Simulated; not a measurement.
**HfO2 (P2_1/c):V_O (site 1), thermodynamic levels from a 96-atom cell**

Charge states of V_O (site 1) in HfO2 (P2_1/c), set against the band edges. Model: a cell of 96 host atoms with 1 O taken out.

Program: an electronic-structure code. Level of theory: place-levels on r2SCAN runs: charge-transition levels and formation energies with image-charge correction and potential alignment at the atomic sites; PAW set soft_1. Results are calculated unless marked as measured.

## Step 1: Starting point

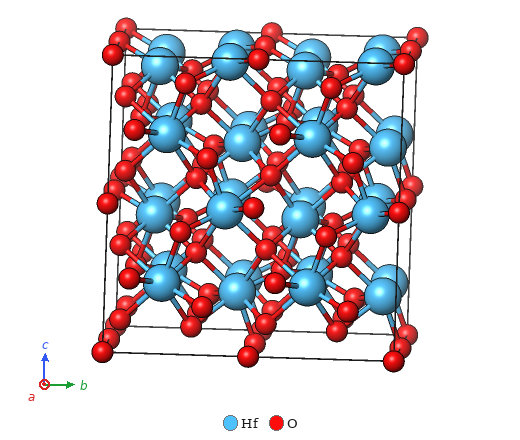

The cell as given, slightly off an axis (hafnium blue, oxygen red). Bonds to atoms that aren't drawn are left out. Some periodic images of atoms are drawn too.

The cell holds 95 atoms: 32 Hf and 63 O. Its edges and angles: a = 10.229 Å, b = 10.363 Å, c = 10.593 Å, α = 90.0°, β = 99.5°, γ = 90.0°. It derives from HfO2 (space group P2_1/c). Nearest the centre at fractional (0.535, 0.583, 0.422): Hf73 at 2.04 Å, Hf2 at 2.05 Å, Hf87 at 2.14 Å, O90 at 2.53 Å, O22 at 2.57 Å, O92 at 2.79 Å, O81 at 2.79 Å, O11 at 2.83 Å.

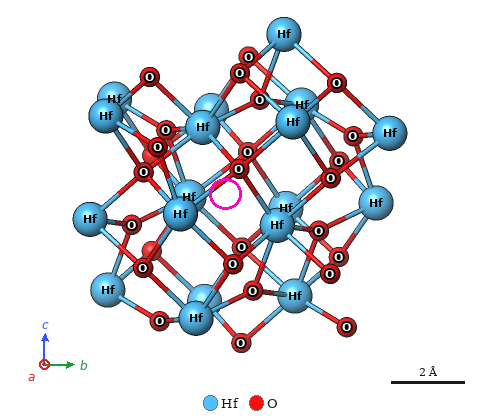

The atoms within 5 Å of the centre. A ring marks the centre wherever it is empty.

The host's dielectric constants go in as inputs: principal values (4.69, 5.07, 5.10) for the electrons alone, principal values (14.94, 18.84, 20.97) with the ions, from a response run on this crystal (DFPT, PBEsol) at that run's own cell.

The cell's shortest repeat is 10.2 Å.

## Step 2: What was run first

A transition level is the Fermi level at which two charge states cost the same, so each charge needs its own total energy, at its own relaxed structure.

Each atom starts 0.05 Å or so off its site in a random direction. Forces are taken at one point at (¼, ¼, ¼). The cell holds 1 electron more than the neutral one, with a uniform background that keeps it neutral on the whole. The electron count is odd, so at least one spin is unpaired; this run locks the moment at 1 μB.

The sampling was tested on the host first: at the k-points planned (1x1x1 shifted 0.25 0.25 0.25) its energy lies 0.000 eV an atom from the dense-mesh value, under the bound of 0.02 eV set for this test; that bounds the host's error, not the defect's.

One of the inputs; charge, spin and start change from state to state.

Contents of qm1_M1.relax/input.yaml:

```yaml
crystal:
  lattice:
    - [10.2294522, 0.0, 0.00878038]
    - [0.0, 10.36262891, 0.0]
    - [-1.75043947, 0.0, 10.44767384]
  atoms:
    - { symbol: Hf, position: [0.13808868, 0.22908634, 0.35413073] }
    - { symbol: Hf, position: [0.36191132, 0.47908634, 0.39586927] }
[... 8 atom lines left out ...]
    - { symbol: O, position: [0.46502867, 0.33326225, 0.32786842] }
[... 10 atom lines left out ...]
    - { symbol: O, position: [0.46502867, 0.41673775, 0.57786842] }
[... 4 atom lines left out ...]
    - { symbol: Hf, position: [0.36191132, 0.77091366, 0.14586927] }
[... 2 atom lines left out ...]
    - { symbol: O, position: [0.27600149, 0.62118579, 0.26078901] }
[... 4 atom lines left out ...]
    - { symbol: O, position: [0.46502867, 0.83326225, 0.32786842] }
[... 3 atom lines left out ...]
    - { symbol: Hf, position: [0.36191132, 0.77091366, 0.64586927] }
[... 3 atom lines left out ...]
    - { symbol: O, position: [0.27600149, 0.62881421, 0.51078901] }
[... 5 atom lines left out ...]
    - { symbol: Hf, position: [0.63808868, 0.22908634, 0.35413073] }
    - { symbol: Hf, position: [0.86191132, 0.47908634, 0.39586927] }
[... 2 atom lines left out ...]
    - { symbol: O, position: [0.72399851, 0.37118579, 0.48921099] }
[... 2 atom lines left out ...]
    - { symbol: O, position: [0.72399851, 0.37881421, 0.23921099] }
[... 16 atom lines left out ...]
    - { symbol: Hf, position: [0.63808868, 0.72908634, 0.35413073] }
[... 2 atom lines left out ...]
    - { symbol: Hf, position: [0.63808868, 0.52091366, 0.10413073] }
    - { symbol: O, position: [0.72399851, 0.87118579, 0.48921099] }
    - { symbol: O, position: [0.77600149, 0.62118579, 0.26078901] }
[... 2 atom lines left out ...]
    - { symbol: O, position: [0.53497133, 0.66673775, 0.17213158] }
[... 5 atom lines left out ...]
    - { symbol: Hf, position: [0.63808868, 0.52091366, 0.60413073] }
[... 2 atom lines left out ...]
    - { symbol: O, position: [0.77600149, 0.62881421, 0.51078901] }
[... 1 atom line left out ...]
    - { symbol: O, position: [0.53497133, 0.66673775, 0.67213158] }
[... 2 atom lines left out ...]
    - { symbol: O, position: [0.53497133, 0.58326225, 0.92213158] }
  host:
    repeats: [2, 2, 2]
    atoms:
      - { symbol: Hf, position: [0.27617736, 0.45817268, 0.70826145] }
      - { symbol: Hf, position: [0.72382264, 0.95817268, 0.79173855] }
      # ... 10 more atoms of the perfect host
total_charge: -1
basis:
  ecutwfc: 500
  xc_grid: 2
hamiltonian:
  xc: r2scan
  pseudopotentials: { kind: paw, paw: { folder: soft_1 } }
kpoints:
  mp_grid: { grid: [1, 1, 1], shift: [0.25, 0.25, 0.25] }
magnetization:
  spin_polarized: true
  initial_magnetization: 1
  spin_locking: { lock_magnetization: hard }
scf:
  occupations: { method: fixed }
  max_iter: 80
output:
  forces: true
  charged_corrections:
    epsilon: [[5.04, 0.0, 0.14], [0.0, 5.07, 0.0], [0.14, 0.0, 4.75]]
    static_epsilon: [[20.65, 0.0, 1.35], [0.0, 18.84, 0.0], [1.35, 0.0, 15.26]]
    defect_position: [0.534971, 0.583262, 0.422132]
relax:
  f_tol: 0.02
  max_steps: 80
  random_displacement: { amplitude: 0.05, seed: 2972 }
checkpoint:
  write: "../qm1_M1.relax.run"
  compress: false
  write_wavefunctions: true
  write_every: 100000
```

The run is started by

```
$ dft run input.yaml --threads 10 --pin off --max-ram 37683MiB --backend cuda --events-out ev --progress --plain --runs-dir out
```

Defect states can disperse in a cell of this size, so the energy is taken again at a 2×2×2 shifted mesh, on the relaxed structure.

The run of this state that the levels use, under r2SCAN:

Contents of qm1_M1.point/input.yaml:

```yaml
crystal:
  checkpoint: "../qm1_M1.relax.run"
  host: checkpoint
total_charge: -1
basis:
  ecutwfc: 500
  xc_grid: 2
hamiltonian:
  xc: r2scan
  pseudopotentials: { kind: paw, paw: { folder: soft_1 } }
kpoints:
  mp_grid: { grid: [2, 2, 2], shift: [0.5, 0.5, 0.5] }
magnetization:
  spin_polarized: true
  initial_magnetization: 1
  spin_locking: { lock_magnetization: hard }
scf:
  occupations: { method: fermi_dirac, width: 0.01 }
  max_iter: 80
output:
  forces: true
  eigenvalues: true
  charged_corrections:
    epsilon: [[5.04, 0.0, 0.14], [0.0, 5.07, 0.0], [0.14, 0.0, 4.75]]
    static_epsilon: [[20.65, 0.0, 1.35], [0.0, 18.84, 0.0], [1.35, 0.0, 15.26]]
    defect_position: [0.534971, 0.583262, 0.422132]
  eigenstates: { localisation: true }
  populations: true
  efg: {}
checkpoint:
  read: "../qm1_M1.relax.run"
  write: "../qm1_M1.point.run"
  compress: false
  write_wavefunctions: false
  write_every: 100000
```

Relaxations under r2SCAN at one point at (¼, ¼, ¼); times on 1 × NVIDIA H100 80GB HBM3 with 10 threads of AMD EPYC 7R13 (Zen 3), shared host:

```csv
charge,moment (μB),occupations,outcome,steps,largest displacement against the far atoms (Å),time
−1,1,fixed,converged,7,0.15,22 s
0,0,fixed,converged,6,0.09,14 s
+1,1,fixed,converged,6,0.17,20 s
+2,0,fixed,converged,5,0.38,11 s
```

Single points under r2SCAN at a 2×2×2 shifted mesh; times on 1 × NVIDIA H100 80GB HBM3 with 10 threads of AMD EPYC 7R13 (Zen 3), shared host:

```
charge  moment (μB)  occupations    outcome  time
    −1            1  fermi-dirac  converged  27 s
     0            0  fermi-dirac  converged  12 s
    +1            1  fermi-dirac  converged  27 s
    +2            0  fermi-dirac  converged  12 s
```

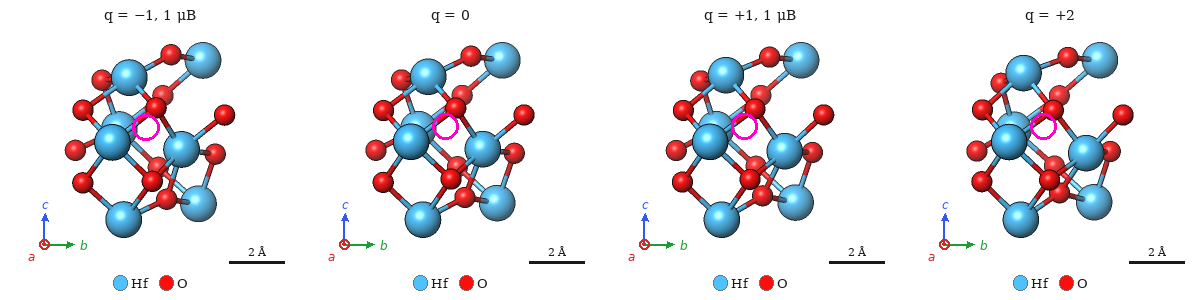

The structures near the centre after relaxation with r2SCAN, by charge. A ring marks the centre wherever it is empty.

Distances (Å) from the ideal centre to the nearest atoms after relaxation with r2SCAN:

```
charge  moment (μB)       1.       2.       3.       4.      5.      6.
    −1            1  Hf 1.90  Hf 2.00  Hf 2.11   O 2.52  O 2.53  O 2.76
     0            0  Hf 1.98  Hf 2.02  Hf 2.13   O 2.48  O 2.52  O 2.71
    +1            1  Hf 2.14  Hf 2.15  Hf 2.21   O 2.37  O 2.50  O 2.65
    +2            0   O 2.17  Hf 2.27  Hf 2.29  Hf 2.31  O 2.40  O 2.52
```

## Step 3: Levels against the band edges, r2SCAN

A charged cell interacts with its images and the background, and its potential has another zero than the host's. place-levels removes the first by a point-charge model, screened by the static dielectric constant since the ions have relaxed around the charge, and the second by comparing potentials at atoms far from the defect.

The host is a run of the defect-free crystal in the same cutoffs, grids and k-points, so that basis and sampling errors cancel in part in the differences. Its band edges come from a run of the primitive cell that searches the zone for them. The host is run in a cell of 24 atoms on a matching mesh. Chemical potentials are energies per atom of O (O2 molecule), run with the same functional and cutoff.

Contents of levels.point.yaml:

```yaml
host:
  run: host.point.run
  levels_from: { run: edges.point.run }
states: [qm1_M1.point.run, q0.point.run, qp1_M1.point.run, qp2.point.run]
geometry_from:
  qm1_M1.point.run: qm1_M1.relax.run
  q0.point.run: q0.relax.run
  qp1_M1.point.run: qp1_M1.relax.run
  qp2.point.run: qp2.relax.run
  host.point.run: host.relax.run
chemical_potentials:
  O:
    energy: -565.989614
    dataset: <sha256 of the dataset>
epsilon:
  - [5.04, 0.0, 0.14]
  - [0.0, 5.07, 0.0]
  - [0.14, 0.0, 4.75]
static_epsilon:
  - [20.65, 0.0, 1.35]
  - [0.0, 18.84, 0.0]
  - [1.35, 0.0, 15.26]
vertical:
  - { from: qm1_M1.point.run, to: qm1_M1.point_neutral.run }
  - { from: qp1_M1.point.run, to: qp1_M1.point_neutral.run }
  - { from: qp2.point.run, to: qp2.point_neutral.run }
```

The run is started by

```
$ dft place-levels levels.point.yaml -- --threads 10 --pin off --max-ram 37683MiB
```

Numbers of over 12 decimals in the logs are rounded to 6 here.

The program printed:

```text
[... repeated set-up lines and file paths are left out, and long positions are rounded to six places ...]
(+2/+1) 2.842 eV above the valence edge, 1.754 eV under the conduction edge
(+1/0) 3.383 eV above the valence edge, 1.213 eV under the conduction edge
(0/-1) 4.584 eV above the valence edge, 0.011 eV under the conduction edge
formation energy of charge +2: +0.617 eV with the Fermi level at the valence edge
formation energy of charge +1: +3.459 eV with the Fermi level at the valence edge
formation energy of charge 0: +6.841 eV with the Fermi level at the valence edge
formation energy of charge -1: +11.426 eV with the Fermi level at the valence edge
vertical -1 to 0: no energy, since no alignment is typed
  the change from vertical[0].from (qm1_M1.point.run) to vertical[0].to (qm1_M1.point_neutral.run): by its potential at epsilon [[5.04, 0, 0.14], [0, 5.07, 0], [0.14, 0, 4.75]] it stands at 0.633 0.611 0.376, with an rms radius of about 2.2 Å (1.3 1.3 1.2 Å [...]
vertical +1 to 0: no energy, since no alignment is typed
  the change from vertical[1].from (qp1_M1.point.run) to vertical[1].to (qp1_M1.point_neutral.run): by its potential at epsilon [[5.04, 0, 0.14], [0, 5.07, 0], [0.14, 0, 4.75]] it stands at 0.546 0.571 0.433, with an rms radius of about 1.9 Å (1.1 1.1 1.0 Å [...]
vertical +2 to 0: no energy, since no alignment is typed
  the change from vertical[2].from (qp2.point.run) to vertical[2].to (qp2.point_neutral.run): by its potential at epsilon [[5.04, 0, 0.14], [0, 5.07, 0], [0.14, 0, 4.75]] it stands at 0.527 0.566 0.435, with an rms radius of about 3.5 Å (2.1 2.1 1.9 Å across [...]
  edges by r2scan of host.levels_from (edges.point.run), its mesh sampled to repeats of 30.69 Å (the valence edge +0.092 eV and the conduction edge -0.106 eV from those of the host's own run), gap 4.596 eV; the host is sampled to repeats of 26.92 Å
  the defect's cells are sampled to repeats of 26.92 Å, like sampling
  charge +2: -539527.6601 eV with its correction of +0.243 eV, at epsilon [[20.65, 0, 1.35], [0, 18.84, 0], [1.35, 0, 15.26]], aligned at sites: -0.0955 eV, mean over 49 atomic sites at or beyond 5.11 Å from the defect at [0.5350, 0.5833, 0.4221], with [...]
  charge +1: -539512.2242 eV with its correction of +0.021 eV, at epsilon [[20.65, 0, 1.35], [0, 18.84, 0], [1.35, 0, 15.26]], aligned at sites: -0.0876 eV, mean over 49 atomic sites at or beyond 5.11 Å from the defect at [0.5350, 0.5833, 0.4221], with [...]
  charge 0: +0.000 eV for its dipole among its images, +0.000 omitted
  charge -1: -539479.0699 eV with its correction of +0.150 eV, at epsilon [[20.65, 0, 1.35], [0, 18.84, 0], [1.35, 0, 15.26]], aligned at sites: -0.0413 eV, mean over 49 atomic sites at or beyond 5.11 Å from the defect at [0.5350, 0.5833, 0.4221], with [...]
  of states[3] (qp2.point.run): it parts from the run at its places by a charge that spreads by about 2.1 Å along one vector (1.7 Å or more is wide), by its potential at epsilon [[5.04, 0, 0.14], [0, 5.07, 0], [0.14, 0, 4.75]], taken for that of held ions [...]
  of states[2] (qp1_M1.point.run): stability_check_not_made
  of states[0] (qm1_M1.point.run): stability_check_not_made
  of vertical[0].from (qm1_M1.point.run): stability_check_not_made
  of vertical[1].from (qp1_M1.point.run): stability_check_not_made
  of vertical[2].from (qp2.point.run): it parts from the run at its places by a charge that spreads by about 2.1 Å along one vector (1.7 Å or more is wide), by its potential at epsilon [[5.04, 0, 0.14], [0, 5.07, 0], [0.14, 0, 4.75]], taken for that of held [...]
  vertical[2].to (qp2.point_neutral.run): levels filled in part (TS 0.006 eV): its energy is of no whole electron's
```

Elapsed: 0.49 s, on 10 threads of AMD EPYC 7R13 (Zen 3), shared host.

Levels between the charges placed, in eV above the valence top:

```csv
,gap (eV),(+2/+1),(+1/0),(0/−1)
r2SCAN,4.60,2.84,3.38,4.58
```

Corrections by state:

| charge | moment (μB) | image terms and alignment (eV) | band filling (eV) | ε used | over the lowest of its charge, as the program ranks them, band filling apart (eV) |
| --- | --- | --- | --- | --- | --- |
| +2 | 0.0 | 0.243 | - | principal values (14.94, 18.84, 20.97) | 0.000 |
| +1 | 1.0 | 0.021 | - | principal values (14.94, 18.84, 20.97) | 0.000 |
| 0 | 0.0 | 0.000 | - | - | 0.000 |
| −1 | 1.0 | 0.150 | - | principal values (14.94, 18.84, 20.97) | 0.000 |

The charged structures listed were also run neutral, and place-levels reads from each pair, by the potential or the spins, how wide the charge is by which they differ; that can be the carrier of either run.

```csv
charge,rms radius (Å),spread where it is widest against the cell (Å),wide from (Å),reading
+2,3.5,2.08,1.75,wide
+1,1.9,1.07,1.75,narrow
−1,2.2,1.32,1.75,narrow
```

The neutral runs of these pairs need not share the spin of the lowest neutral state, and very wide values only mean spread over the cell.

From the program's caveats on the states, each cut to its opening words:

- charge +2: it parts from the run at its places by a charge that spreads by about 2.1 Å along one vector (1.7 Å or more is wide), by its potential at epsilon [[5.04, 0, [...]
- charge +2: its alignment with the host at atomic sites is doubtful: the mean over the far sites moves by +0.0524 eV from their farther parts to their nearer, more than [...]
- charge +1 (1 μB), −1 (1 μB): flagged: stability check not made

The host's formation energy from the elements is -3.796 eV per atom; it sets how far the chemical potentials can move.

Limit set by the element alone; other compounds of these elements are not counted. Chemical potentials from the elements' reference states: Hf 0.00 eV, O -5.69 eV. Formation energy by charge state (Hf-rich; gap 4.60 eV):

```
charge  at valence top (eV)  at conduction bottom (eV)  correction included (eV)
    +2                -5.08                       4.11                      0.24
    +1                -2.23                       2.36                      0.02
     0                 1.15                       1.15                      0.00
    −1                 5.73                       1.14                      0.15
```

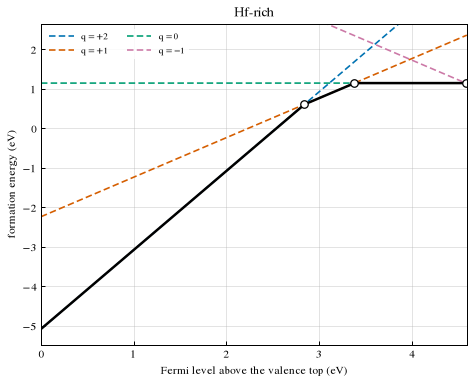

Formation energy against Fermi level; the thick line follows the lowest charge state and circles mark the transition levels.

Limit set by the element alone; other compounds of these elements are not counted. Chemical potentials from the elements' reference states: O 0.00 eV, Hf -11.39 eV. Formation energy by charge state (O-rich; gap 4.60 eV):

```
charge  at valence top (eV)  at conduction bottom (eV)  correction included (eV)
    +2                 0.62                       9.81                      0.24
    +1                 3.46                       8.05                      0.02
     0                 6.84                       6.84                      0.00
    −1                11.43                       6.83                      0.15
```

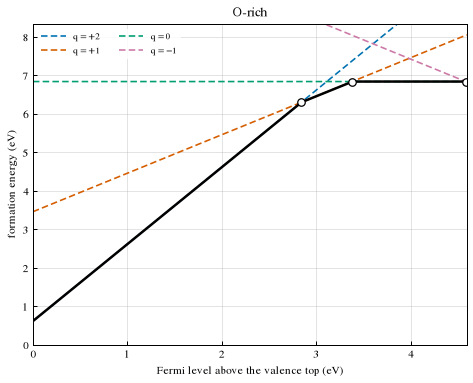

Formation energy against Fermi level; the thick line follows the lowest charge state and circles mark the transition levels.

## Step 4: The same at the relaxations' own k-points

The relaxations' own energies give the levels at their sampling, for comparison.

Contents of levels.relax_mesh.yaml:

```yaml
host:
  run: host.relax.run
  levels_from: { run: edges.relax.run }
states: [qm1_M1.relax.run, q0.relax.run, qp1_M1.relax.run, qp2.relax.run]
chemical_potentials:
  O:
    energy: -565.989614
    dataset: <sha256 of the dataset>
```

The run is started by

```
$ dft place-levels levels.relax_mesh.yaml -- --threads 10 --pin off --max-ram 37683MiB
```

The program printed:

```text
(+2/+1) 2.842 eV above the valence edge, 1.754 eV under the conduction edge
(+1/0) 3.382 eV above the valence edge, 1.213 eV under the conduction edge
(0/-1) 4.581 eV above the valence edge, 0.015 eV under the conduction edge
formation energy of charge +2: +0.618 eV with the Fermi level at the valence edge
formation energy of charge +1: +3.460 eV with the Fermi level at the valence edge
formation energy of charge 0: +6.842 eV with the Fermi level at the valence edge
formation energy of charge -1: +11.423 eV with the Fermi level at the valence edge
  edges by r2scan of host.levels_from (edges.relax.run), its mesh sampled to repeats of 30.69 Å (the valence edge +0.096 eV and the conduction edge -0.182 eV from those of the host's own run), gap 4.596 eV; the host is sampled to repeats of 14.56 Å
[... the lines on each state left out ...]
```

Wall time 0.17 s (10 threads).

Levels between neighbouring charges, in eV above the valence top:

```csv
,gap (eV),(+2/+1),(+1/0),(0/−1)
"one point at (¼, ¼, ¼)",4.60,2.84,3.38,4.58
a 2×2×2 shifted mesh,4.60,2.84,3.38,4.58
```

Going from one point at (¼, ¼, ¼) to a 2×2×2 shifted mesh moves the levels that carry no band-filling term by up to 0.00 eV and formation energies against the elements by up to 0.00 eV.

## Step 5: Summary of results

* gap of the host: 4.60 eV (r2SCAN)
* level (plus 2/plus 1): 2.84 eV above the valence top
* level (plus 1/0): 3.38 eV above the valence top
* level (0/minus 1): 4.58 eV above the valence top
* lowest of the charges placed, just above the valence top (0.02 eV): +2
* lowest of the charges placed, just below the conduction bottom (0.02 eV): 0
* lowest formation energy at mid-gap of the charges run, Hf-rich: -0.48 eV
* lowest formation energy at mid-gap of the charges run, O-rich: 5.21 eV

What this shows: Of the charges placed (−1, 0, +1 and +2), the lowest changes at 2.84 eV (+2/+1) and 3.38 eV (+1/0) above the valence top, in a gap of 4.60 eV. (0/−1) lies 0.01 eV from a band edge, less than the doubt on such levels. Charges above +2 were not placed, so these runs say nothing of levels that involve them. States placed: +2 at 0 μB; +1 at 1 μB; 0 at 0 μB; −1 at 1 μB. Other spin states or structures, where not listed, weren't placed. Going from one point at (¼, ¼, ¼) to a 2×2×2 shifted mesh moves the levels that carry no band-filling term by up to 0.00 eV and formation energies against the elements by up to 0.00 eV. The program doubts the alignment of potentials for at least one state, a sign that the cell is small. Keep in mind: r2SCAN makes the gap too small and tends to spread out bound carriers; where a gas molecule sets a chemical potential or the host's formation energy, its binding is uncorrected; spin–orbit coupling, which can matter with heavy atoms, is left out.

[Logs are printed without paths, hosts, clocks, repeated set-up lines and the standing remarks that a program may print on its own settings, such as how far it seeks lower states.]

[Hosts, paths, dates, database ids (printed as entryN), source tags and the programs' standing remarks are cut or masked in the printed files.]

[Where a table of states has a column of steps, it counts the stored structures, which are thinned; the runs took as many ionic steps or more.]

[A defect's name tells the site on which it was built; relaxed atoms can leave that site.]

[For some hosts the program warned that the k-mesh of the response run may be too coarse for force constants and the static dielectric constant; such warnings are not shown here.]
